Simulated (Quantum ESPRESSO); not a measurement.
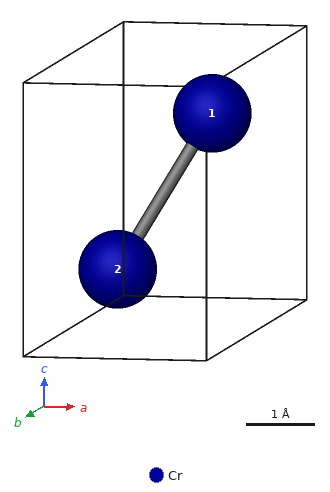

The input geometry (ball-and-stick view of the cell of the calculation, seen at an oblique angle; atoms are numbered from 1 in the order of the input). An atom can appear more than once, as a periodic image. Near neighbours in the periodic cell (some may lie outside the picture): Cr has 12 Cr at 2.71 Å.

**Relaxation of cell and atoms of Cr (part 1 of 2)**

The run: relaxation of cell and atoms of Cr (P6₃/mmc, 2 atoms in the cell). Method and program: Kohn-Sham DFT of a periodic cell, PBEsol, GBRV 1.5 PBEsol, spin-polarised (Quantum ESPRESSO 7.5).

The structure derives from an entry of the Crystallography Open Database.

## The input
```
&CONTROL
  calculation = 'vc-relax'
  prefix = 'pwscf'
  outdir = './tmp'
  pseudo_dir = './pseudo'
  tprnfor = .true.
  tstress = .true.
  disk_io = 'low'
  nstep = 40
  forc_conv_thr = 0.0004
  etot_conv_thr = 1d-05
/
&SYSTEM
  ibrav = 0
  nat = 2
  ntyp = 1
  ecutwfc = 52
  ecutrho = 414
  nbnd = 24
  occupations = 'smearing'
  smearing = 'fd'
  degauss = 0.00367493
  nspin = 2
  starting_magnetization(1) = 0.2143
/
&ELECTRONS
  conv_thr = 4d-10
  electron_maxstep = 120
  mixing_beta = 0.3
/
&IONS
  ion_dynamics = 'bfgs'
/
&CELL
  cell_dynamics = 'bfgs'
  press = 300
  press_conv_thr = 0.3
/
ATOMIC_SPECIES
Cr    51.9961 cr_pbesol_v1.5.uspp.F.UPF
CELL_PARAMETERS angstrom
   2.7140000000    0.0000000000    0.0000000000
  -1.3570000000    2.3503929459    0.0000000000
   0.0000000000    0.0000000000    4.4100000000
ATOMIC_POSITIONS crystal
Cr     0.6666666667    0.3333333333    0.7500000000
Cr     0.3333333333    0.6666666667    0.2500000000
K_POINTS automatic
11 11 6 0 0 0
```

Launched with:
```bash
OMP_NUM_THREADS=1 mpirun -n 2 pw.x -nk 2 -in pw.in > pw.out
```

## Log
```
This program is part of the open-source Quantum ESPRESSO suite
     for quantum simulation of materials; please cite
         "P. Giannozzi et al., J. Phys.:Condens. Matter 21 395502 (2009);
         "P. Giannozzi et al., J. Phys.:Condens. Matter 29 465901 (2017);
         "P. Giannozzi et al., J. Chem. Phys. 152 154105 (2020);
          URL
     in publications or presentations arising from this work. More details at

     Message from routine setup:
     using ibrav=0 with symmetry is DISCOURAGED, use correct ibrav instead

     K-points division:     npool     =       2
     Subspace diagonalization in iterative solution of the eigenvalue problem:
     a serial algorithm will be used

     G-vector sticks info
     --------------------
     sticks:   dense  smooth     PW     G-vecs:    dense   smooth      PW
     Sum         745     379    121                27113     9621    1737

     Using Slab Decomposition

     bravais-lattice index     =            0
     lattice parameter (alat)  =       5.1287  a.u.
     unit-cell volume          =     189.8390 (a.u.)^3
     number of atoms/cell      =            2
     number of atomic types    =            1
     number of electrons       =        28.00
     number of Kohn-Sham states=           24
     kinetic-energy cutoff     =      52.0000  Ry
     charge density cutoff     =     414.0000  Ry
     scf convergence threshold =      4.0E-10
     mixing beta               =       0.3000
     number of iterations used =            8  plain     mixing
     energy convergence thresh.=      1.0E-05
     force convergence thresh. =      4.0E-04
     press convergence thresh. =      3.0E-01
     Exchange-correlation= SLA  PW   PSX  PSC
                           (   1   4  10   8   0   0   0)
     nstep                     =           40

     celldm(1)=   5.128717  celldm(2)=   0.000000  celldm(3)=   0.000000
     celldm(4)=   0.000000  celldm(5)=   0.000000  celldm(6)=   0.000000

     crystal axes: (cart. coord. in units of alat)
               a(1) = (   1.000000   0.000000   0.000000 )
               a(2) = (  -0.500000   0.866025   0.000000 )
               a(3) = (   0.000000   0.000000   1.624908 )

     reciprocal axes: (cart. coord. in units 2 pi/alat)
               b(1) = (  1.000000  0.577350 -0.000000 )
               b(2) = (  0.000000  1.154701  0.000000 )
               b(3) = (  0.000000 -0.000000  0.615420 )

     PseudoPot. # 1 for Cr read from file:
     cr_pbesol_v1.5.uspp.F.UPF
     Pseudo is Ultrasoft + core correction, Zval = 14.0
     Generated by new atomic code, or converted to UPF format
     Using radial grid of  857 points,  6 beta functions with:
                l(1) =   0
                l(2) =   0
                l(3) =   1
                l(4) =   1
                l(5) =   2
                l(6) =   2
     Q(r) pseudized with  8 coefficients,  rinner =    0.950   0.950   0.950
                                                       0.950   0.950

     atomic species   valence    mass     pseudopotential
     Cr               14.00    51.99610     Cr( 1.00)

     Starting magnetic structure
     atomic species   magnetization
     Cr              0.214

     24 Sym. Ops., with inversion, found (12 have fractional translation)

   Cartesian axes

     site n.     atom                  positions (alat units)
         1        Cr     tau(   1) = (   0.5000000   0.2886751   1.2186809  )
         2        Cr     tau(   2) = (  -0.0000000   0.5773503   0.4062270  )

     number of k points=    64  Fermi-Dirac smearing, width (Ry)=  0.0037
                       cart. coord. in units 2pi/alat
        k(    1) = (   0.0000000   0.0000000   0.0000000), wk =   0.0013774
        k(    2) = (   0.0000000   0.0000000   0.1025699), wk =   0.0027548
        k(    3) = (   0.0000000   0.0000000   0.2051398), wk =   0.0027548
        k(    4) = (   0.0000000   0.0000000  -0.3077098), wk =   0.0013774
        k(    5) = (   0.0000000   0.1049728   0.0000000), wk =   0.0082645
        k(    6) = (   0.0000000   0.1049728   0.1025699), wk =   0.0165289
        k(    7) = (   0.0000000   0.1049728   0.2051398), wk =   0.0165289
        k(    8) = (   0.0000000   0.1049728  -0.3077098), wk =   0.0082645
        k(    9) = (   0.0000000   0.2099456   0.0000000), wk =   0.0082645
        k(   10) = (   0.0000000   0.2099456   0.1025699), wk =   0.0165289
        k(   11) = (   0.0000000   0.2099456   0.2051398), wk =   0.0165289
        k(   12) = (   0.0000000   0.2099456  -0.3077098), wk =   0.0082645
        k(   13) = (   0.0000000   0.3149183   0.0000000), wk =   0.0082645
        k(   14) = (   0.0000000   0.3149183   0.1025699), wk =   0.0165289
        k(   15) = (   0.0000000   0.3149183   0.2051398), wk =   0.0165289
        k(   16) = (   0.0000000   0.3149183  -0.3077098), wk =   0.0082645
        k(   17) = (   0.0000000   0.4198911   0.0000000), wk =   0.0082645
        k(   18) = (   0.0000000   0.4198911   0.1025699), wk =   0.0165289
        k(   19) = (   0.0000000   0.4198911   0.2051398), wk =   0.0165289
        k(   20) = (   0.0000000   0.4198911  -0.3077098), wk =   0.0082645
        k(   21) = (   0.0000000   0.5248639   0.0000000), wk =   0.0082645
        k(   22) = (   0.0000000   0.5248639   0.1025699), wk =   0.0165289
        k(   23) = (   0.0000000   0.5248639   0.2051398), wk =   0.0165289
        k(   24) = (   0.0000000   0.5248639  -0.3077098), wk =   0.0082645
        k(   25) = (   0.0909091   0.1574592   0.0000000), wk =   0.0082645
        k(   26) = (   0.0909091   0.1574592   0.1025699), wk =   0.0165289
        k(   27) = (   0.0909091   0.1574592   0.2051398), wk =   0.0165289
        k(   28) = (   0.0909091   0.1574592  -0.3077098), wk =   0.0082645
        k(   29) = (   0.0909091   0.2624319   0.0000000), wk =   0.0165289
        k(   30) = (   0.0909091   0.2624319   0.1025699), wk =   0.0330579
        k(   31) = (   0.0909091   0.2624319   0.2051398), wk =   0.0330579
        k(   32) = (   0.0909091   0.2624319  -0.3077098), wk =   0.0165289
        k(   33) = (   0.0909091   0.3674047   0.0000000), wk =   0.0165289
        k(   34) = (   0.0909091   0.3674047   0.1025699), wk =   0.0330579
        k(   35) = (   0.0909091   0.3674047   0.2051398), wk =   0.0330579
        k(   36) = (   0.0909091   0.3674047  -0.3077098), wk =   0.0165289
        k(   37) = (   0.0909091   0.4723775   0.0000000), wk =   0.0165289
        k(   38) = (   0.0909091   0.4723775   0.1025699), wk =   0.0330579
        k(   39) = (   0.0909091   0.4723775   0.2051398), wk =   0.0330579
        k(   40) = (   0.0909091   0.4723775  -0.3077098), wk =   0.0165289
        k(   41) = (   0.0909091   0.5773503   0.0000000), wk =   0.0082645
        k(   42) = (   0.0909091   0.5773503   0.1025699), wk =   0.0165289
        k(   43) = (   0.0909091   0.5773503   0.2051398), wk =   0.0165289
        k(   44) = (   0.0909091   0.5773503  -0.3077098), wk =   0.0082645
        k(   45) = (   0.1818182   0.3149183   0.0000000), wk =   0.0082645
        k(   46) = (   0.1818182   0.3149183   0.1025699), wk =   0.0165289
        k(   47) = (   0.1818182   0.3149183   0.2051398), wk =   0.0165289
        k(   48) = (   0.1818182   0.3149183  -0.3077098), wk =   0.0082645
        k(   49) = (   0.1818182   0.4198911   0.0000000), wk =   0.0165289
        k(   50) = (   0.1818182   0.4198911   0.1025699), wk =   0.0330579
        k(   51) = (   0.1818182   0.4198911   0.2051398), wk =   0.0330579
        k(   52) = (   0.1818182   0.4198911  -0.3077098), wk =   0.0165289
        k(   53) = (   0.1818182   0.5248639   0.0000000), wk =   0.0165289
        k(   54) = (   0.1818182   0.5248639   0.1025699), wk =   0.0330579
        k(   55) = (   0.1818182   0.5248639   0.2051398), wk =   0.0330579
        k(   56) = (   0.1818182   0.5248639  -0.3077098), wk =   0.0165289
        k(   57) = (   0.2727273   0.4723775   0.0000000), wk =   0.0082645
        k(   58) = (   0.2727273   0.4723775   0.1025699), wk =   0.0165289
        k(   59) = (   0.2727273   0.4723775   0.2051398), wk =   0.0165289
        k(   60) = (   0.2727273   0.4723775  -0.3077098), wk =   0.0082645
        k(   61) = (   0.2727273   0.5773503   0.0000000), wk =   0.0082645
        k(   62) = (   0.2727273   0.5773503   0.1025699), wk =   0.0165289
        k(   63) = (   0.2727273   0.5773503   0.2051398), wk =   0.0165289
        k(   64) = (   0.2727273   0.5773503  -0.3077098), wk =   0.0082645

     Dense  grid:    27113 G-vectors     FFT dimensions: (  36,  36,  54)

     Smooth grid:     9621 G-vectors     FFT dimensions: (  24,  24,  40)

     Check: negative core charge=   -0.000005
     Generating pointlists ...
     new r_m :   0.4111 (alat units)  2.1086 (a.u.) for type    1

     Initial potential from superposition of free atoms

     starting charge      26.0000, renormalised to      28.0000

     negative rho (up, down):  1.031E-03 6.668E-04
     Starting wfcs are   20 randomized atomic wfcs +    4 random wfcs

     Self-consistent Calculation

     iteration #  1     ecut=    52.00 Ry     beta= 0.30
     Davidson diagonalization with overlap
     ethr =  1.00E-02,  avg # of iterations =  5.7

     negative rho (up, down):  1.269E-03 1.334E-03

     total energy              =    -349.94073807 Ry
     estimated scf accuracy    <       5.05308531 Ry

     total magnetization       =     2.14 Bohr mag/cell
     absolute magnetization    =     2.15 Bohr mag/cell

     iteration #  2     ecut=    52.00 Ry     beta= 0.30
     Davidson diagonalization with overlap
     ethr =  1.00E-02,  avg # of iterations =  2.0

     negative rho (up, down):  7.195E-04 1.707E-03

     total energy              =    -350.61887453 Ry
     estimated scf accuracy    <       0.09236743 Ry

     total magnetization       =     3.69 Bohr mag/cell
     absolute magnetization    =     3.69 Bohr mag/cell

     iteration #  3     ecut=    52.00 Ry     beta= 0.30
     Davidson diagonalization with overlap
     ethr =  3.30E-04,  avg # of iterations =  3.7

     negative rho (up, down):  0.000E+00 2.178E-03

     total energy              =    -350.64854352 Ry
     estimated scf accuracy    <       0.02085777 Ry

     total magnetization       =     3.81 Bohr mag/cell
     absolute magnetization    =     3.81 Bohr mag/cell

     iteration #  4     ecut=    52.00 Ry     beta= 0.30
     Davidson diagonalization with overlap
     ethr =  7.45E-05,  avg # of iterations =  2.7

     negative rho (up, down):  0.000E+00 2.491E-03

     total energy              =    -350.63634770 Ry
     estimated scf accuracy    <       0.09768752 Ry

     total magnetization       =     3.06 Bohr mag/cell
     absolute magnetization    =     3.06 Bohr mag/cell

     iteration #  5     ecut=    52.00 Ry     beta= 0.30
     Davidson diagonalization with overlap
     ethr =  7.45E-05,  avg # of iterations =  2.8

     negative rho (up, down):  0.000E+00 3.200E-03

     total energy              =    -350.66349411 Ry
     estimated scf accuracy    <       0.01092273 Ry

     total magnetization       =     3.05 Bohr mag/cell
     absolute magnetization    =     3.06 Bohr mag/cell

     iteration #  6     ecut=    52.00 Ry     beta= 0.30
     Davidson diagonalization with overlap
     ethr =  3.90E-05,  avg # of iterations =  1.0

     negative rho (up, down):  0.000E+00 2.019E-03

     total energy              =    -350.65915729 Ry
     estimated scf accuracy    <       0.02056306 Ry

     total magnetization       =     3.28 Bohr mag/cell
     absolute magnetization    =     3.28 Bohr mag/cell
```

The PBEsol cell relaxation behind this (2 atoms in its input) took 5.6 min of wall time on 2 MPI ranks of Arm Neoverse V1. The host was shared, so the time is rough.
